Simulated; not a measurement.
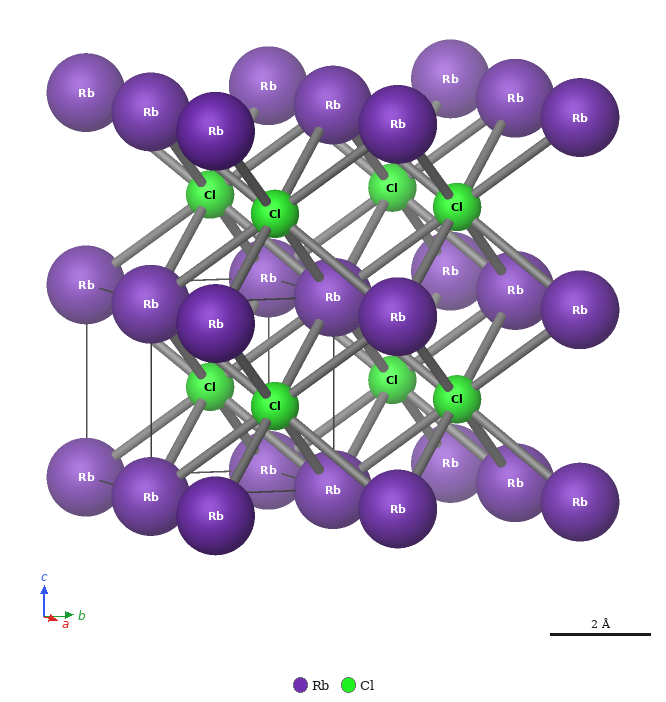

**Figure 1.** The structure as given in the input (ball-and-stick view of the cell of the calculation, repeated 2 × 2 × 2, seen slightly off an axis).

**Run report: RbCl, single-point calculation**

The run: single-point calculation of RbCl (2 atoms in the cell). Method and program: DFT, PBEsol, all-electron LAPW, scalar-relativistic; levels at fixed fractional wave vectors of a strained or displaced cell, no spin polarisation.

The structure derives from an entry of the Crystallography Open Database. It belongs to a series of runs on one base structure; here: atom 1 moved by [-0.01, -0.01, -0.01] A.

## Output
```
LAPW: plane waves up to 5.944 Å⁻¹, error target 5.0e-4 eV per atom; small_component_spin mean_spin; Cl in spheres of 1.649 Å, 13 of its electrons in bands, Dirac shells []; Rb in spheres of 1.699 Å, 25 of its electrons in bands, Dirac shells [] (how accurate: hamiltonian.pseudopotentials.lapw.basis_error, Limitations)
Engine: dft, x86_64-unknown-linux-gnu
Pseudopotentials: kind: all_electron
Pseudopotential: Rb, LAPW, valence charge 25, lapw/all_electron/scalar/gaussian/Rb, Koelling and Harmon's equation, gaussian nucleus
Pseudopotential: Cl, LAPW, valence charge 13, lapw/all_electron/scalar/gaussian/Cl, Koelling and Harmon's equation, gaussian nucleus
Functional definition: PBEsol
  exchange = pbesol_x
  correlation = pbesol_c
davidson cushion auto → on  (no smearing: the cushion is to keep the highest requested band from converging to the state above it; pin scf.eigensolver.cushion to override)
Crystal: 2 atoms, lattice volume = 58.700 Å³
Basis set: ecut = 134.58976053532464 eV, 203 PW (Γ), exchange–correlation at level 2
Bands: 23, of which v1, the nominal top of the filled ones, is band 19 counted from 1 (18 counted from 0)
Symmetry: 6 space group operations
Space group: R3m (ITA 160), of the structure as read, at distance tolerance 3.9e-5 Å
k-points: 32 of 216 (time reversal used)
Non-local potential: Rb, projectors of the file, none
Non-local potential: Cl, projectors of the file, none
Initial density: superposition of atomic densities (chi_scale 0.1, normalization cell, long waves kept (reshape's long-wave potential 0.00 eV rms))
Initial wavefunctions: plane waves of lowest kinetic energy (no species holds an atomic orbital)
Functional: x = pbesol(κ = 0.804, μ = 0.12345679012345678), c = pbesol(β = 0.046)
iter 1 solved again at ethr=9.97e-4 eV; its pass at ethr=1.00e-1 eV (dr2=3.79e-1 eV) is discarded
SCF iter   1: F=—  HF=-93615.756153 eV  |F-HF|=—  |Δ(HF+E_count)|=         —  Δρ=1.59e-2  dr2=3.79e-1  ethr=9.97e-4  ⟨swp⟩=2.7  Hψ=4468  notcnv=0
preconditioner: auto → Resta (q_TF=auto, 2.538 Å⁻¹)  ε∞=2.7  [insulator: Δε(μ)=5.855 eV  Ē_g=14.115 eV  n_scr=18 (ndim 8)  ℏωp=18.1 eV  f_vac=0.000  ε∞_Penn≈2.7]
SCF iter   2: F=—  HF=-93615.451742 eV  |F-HF|=—  |Δ(HF+E_count)|=   3.04e-1  Δρ=7.22e-3  dr2=8.88e-2  ethr=9.97e-4  ⟨swp⟩=3.0  Hψ=2471  notcnv=0
SCF iter   3: F=—  HF=-93615.443196 eV  |F-HF|=—  |Δ(HF+E_count)|=   8.55e-3  Δρ=4.70e-3  dr2=3.90e-2  ethr=2.34e-4  ⟨swp⟩=2.1  Hψ=2434  notcnv=0
iter 4 solved again at ethr=2.10e-6 eV; its pass at ethr=1.03e-4 eV (dr2=7.96e-4 eV) is discarded
SCF iter   4: F=—  HF=-93615.443439 eV  |F-HF|=—  |Δ(HF+E_count)|=         —  Δρ=7.26e-4  dr2=7.96e-4  ethr=2.10e-6  ⟨swp⟩=2.1  Hψ=4165  notcnv=0  defer=3
the basis was enlarged: its passes take 92.2 KiB over the memory plan, 1 of 1 planned eigensolver slots
SCF iter   5: F=—  HF=-93615.444080 eV  |F-HF|=—  |Δ(HF+E_count)|=   6.42e-4  Δρ=1.13e-4  dr2=9.62e-6  ethr=2.09e-6  ⟨swp⟩=3.2  Hψ=2653  notcnv=0  defer=1
SCF iter   6: F=—  HF=-93615.444054 eV  |F-HF|=—  |Δ(HF+E_count)|=   2.67e-5  Δρ=4.18e-5  dr2=1.41e-6  ethr=2.53e-8  ⟨swp⟩=3.5  Hψ=2733  notcnv=0
SCF iter   7: F=—  HF=-93615.444054 eV  |F-HF|=—  |Δ(HF+E_count)|=   6.26e-8  Δρ=2.31e-5  dr2=3.95e-7  ethr=3.70e-9  ⟨swp⟩=3.0  Hψ=2665  notcnv=0  defer=1
SCF iter   8: F=—  HF=-93615.444054 eV  |F-HF|=—  |Δ(HF+E_count)|=   6.81e-7  Δρ=4.57e-6  dr2=1.83e-8  ethr=1.04e-9  ⟨swp⟩=3.5  Hψ=2777  notcnv=0
SCF iter   9: F=—  HF=-93615.444054 eV  |F-HF|=—  |Δ(HF+E_count)|=   1.88e-8  Δρ=1.14e-6  dr2=1.16e-9  ethr=4.82e-11  ⟨swp⟩=3.3  Hψ=2728  notcnv=0
SCF iter  10: F=—  HF=-93615.444054 eV  |F-HF|=—  |Δ(HF+E_count)|=  5.97e-10  Δρ=3.11e-7  dr2=7.47e-11  ethr=3.97e-12 (applied; sched 3.05e-12)  ⟨swp⟩=3.0  Hψ=2625  notcnv=0
SCF iter  11: F=-93615.444054 eV  HF=-93615.444054 eV  |F-HF|=1.46e-11  |Δ(HF+E_count)|=  1.02e-10  Δρ=6.73e-8  dr2=3.60e-12  ethr=3.88e-12 (applied; sched 1.00e-12)  ⟨swp⟩=2.1  Hψ=2488  notcnv=0
SCF 1 converged in 11 iterations: F = -93615.444054 eV  dr2 = 3.60e-12
```

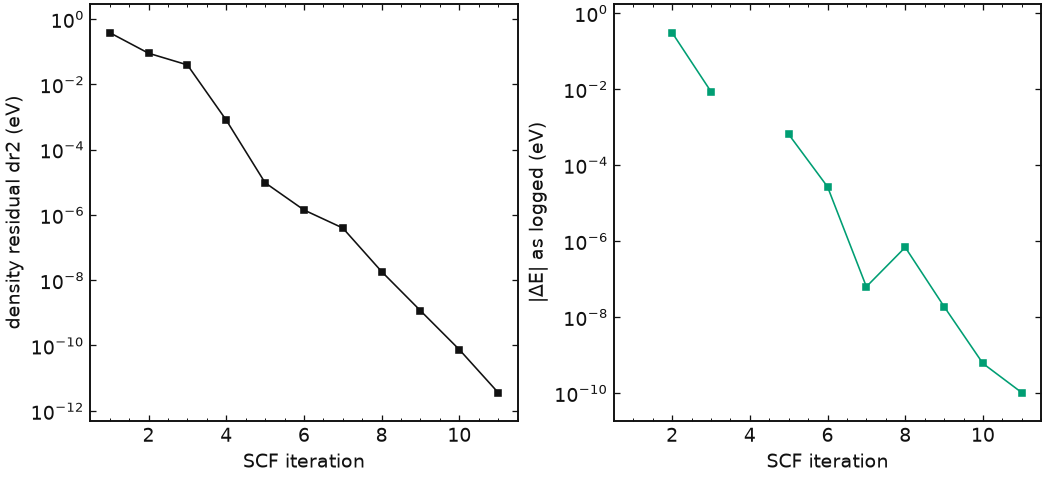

**Figure 2.** Convergence of the self-consistent field: density residual dr2 and size of the energy change against the SCF iteration. The residual falls at every step.

```
NSCF: frozen V_eff on 8 k-points
SCF converged after 11 iterations
Free energy (F): -93615.444054 eV
Harris-Foulkes:  -93615.444054 eV  (|F-HF|=1.46e-11)
Internal energy: -93615.444054 eV  (E = F + TS)
E sigma→0 (E₀):  -93615.444054 eV
Fermi energy:    4.013297 eV
--- Per-component energies (eV) ---
  E_band       = -3334.276344
  E_kinetic    = 95949.491317
  E_xc         = -3443.068162
  E_electrostatic = -186121.867210  (all electrons and nuclei)
  E_smearing   = -0.000000  (= −TS)
  E_closure    = 0.000000  (closes the sum)
  E_atoms      = -93608.657328  (free atoms, spherical and without spin; not in F)
  Σ components = -93615.444054   (vs F -93615.444054, Δ=0.00e0)
  Basis errors (estimates in eV, not in F): energy 2.1e-4 per atom: plane waves 1.9e-4 (1.4e-4 summed), levels above the bands 0.0e0, relativity 1.0e-8, radial functions 2.0e-5, core shells 5.8e-7; eigenvalues (radial functions only) 5.9e-6; not estimated: angular momenta, meshes, grids; target (lapw.basis_error) 5.0e-4; muffin-tin radii Cl 1.649 Å, Rb 1.699 Å
--- Forces (eV/Å), atoms counted from 1 ---
  atom   1  Rb     0.00926253     0.00926253     0.00926253
  atom   2  Cl    -0.00926240    -0.00926240    -0.00926240
  max |Σ_I F_I| component: 1.36e-7 eV/Å
--- Stress (GPa, compression-positive) ---
        0.012846       0.001474       0.001474
        0.001474       0.012846       0.001474
        0.001474       0.001474       0.012846
  P = ⅓ Tr σ = 0.0128 GPa (0.128 kbar)
--- Band table (eV; the first three rows and the last of 32) ---
  k-point 0: bands = ["-212.9461", "-212.9461", "-212.9461", "-178.1265", "-178.1265", "-178.1265", "-92.3597", "-92.3597", "-92.3588", "-92.3588", "-92.3588", "-20.4091", "-8.4130", "-4.3170", "-4.3170", "-4.3170", "3.9242", "3.9242", "3.9244", "8.9556", "10.0813", "10.0813", "15.0506"]
  k-point 1: bands = ["-212.9461", "-212.9461", "-212.9461", "-178.1265", "-178.1265", "-178.1265", "-92.3597", "-92.3597", "-92.3588", "-92.3588", "-92.3588", "-20.3984", "-8.4204", "-4.3831", "-4.2965", "-4.2965", "3.4457", "3.8920", "3.8921", "9.6404", "10.3128", "10.7246", "14.8777"]
  k-point 2: bands = ["-212.9461", "-212.9461", "-212.9461", "-178.1265", "-178.1265", "-178.1265", "-92.3597", "-92.3597", "-92.3588", "-92.3588", "-92.3588", "-20.3768", "-8.4399", "-4.4962", "-4.2550", "-4.2550", "2.6863", "3.8248", "3.8248", "10.9529", "11.0910", "12.0340", "14.6266"]
  k-point 31: bands = ["-212.9461", "-212.9461", "-212.9461", "-178.1265", "-178.1265", "-178.1265", "-92.3597", "-92.3597", "-92.3588", "-92.3588", "-92.3588", "-20.2908", "-8.0650", "-4.6815", "-4.6814", "-4.6814", "2.6777", "2.6777", "2.6779", "13.6620", "13.6731", "13.6731", "13.8709"]
```

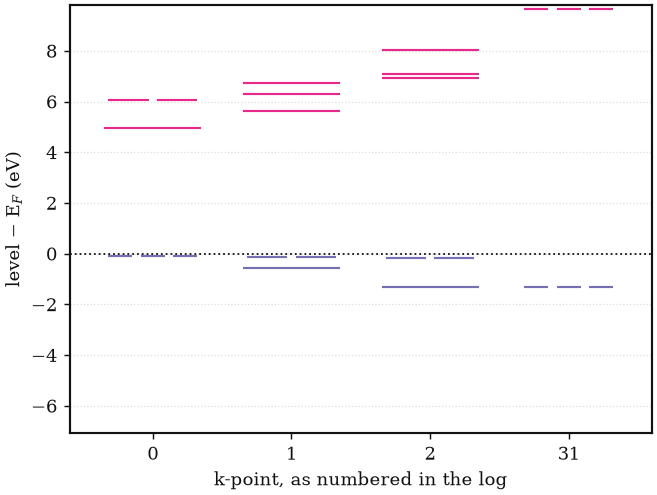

**Figure 3.** Kohn–Sham levels near the Fermi level (dotted) at the few k-points that the log prints; levels within 0.02 eV of each other stand side by side. Among these points the highest filled and lowest empty levels are 5.03 eV apart; the gap on the full mesh, 4.94 eV, has an edge at a point that isn't printed.

This output came from the following input.

## The input
```yaml
crystal:
  lattice:
    - [3.88638834955, 0.0, 0.0]
    - [0.0, 3.88638834955, 0.0]
    - [0.0, 0.0, 3.88638834955]
  atoms:
    - { symbol: Rb, position: [-0.002573083053, -0.002573083053, -0.002573083053] }
    - { symbol: Cl, position: [0.5, 0.5, 0.5] }
kpoints:
  mp_grid: { grid: [6, 6, 6] }
scf:
  occupations: { method: fixed }
  convergence: { dr2_threshold: 1.0e-10 }
hamiltonian:
  xc: pbesol
  pseudopotentials: { kind: all_electron, lapw: { basis_error: 0.0005 } }
output:
  forces: true
  stress: true
  eigenstates:
    kpoints:
      - [0.0, 0.0, 0.0]
      - [0.0, 0.5, 0.5]
      - [0.5, 0.0, 0.5]
      - [0.5, 0.5, 0.0]
      - [-0.5, -0.5, -0.5]
      - [0.0, -0.5, 0.0]
      - [0.0, 0.0, -0.5]
      - [-0.5, 0.0, 0.0]
  eigenvalues: true
```

Run as:
```bash
dft run input.yaml --threads 1 --pin off --max-ram 3072MiB --backend cpu --events-out ev --progress --plain --runs-dir out
```

## Results in brief

| quantity | value |
| --- | --- |
| outcome | converged |
| space group (tolerance 0.01 Å) | R3m (160) |
| electrons in bands (core shells apart) | 38 |
| free energy | −93615.4441 eV |
| Fermi energy | 4.013 eV |
| gap on the k-point mesh | 4.94 eV |
| pressure | 0.01 GPa |
| largest force (length of the vector) | 0.016 eV/Å |
| hardware | 1 thread of Intel Xeon (Granite Rapids), 64 GiB of memory available, shared host |
| wall time | 6.4 s |
| peak memory | 0.28 GiB |
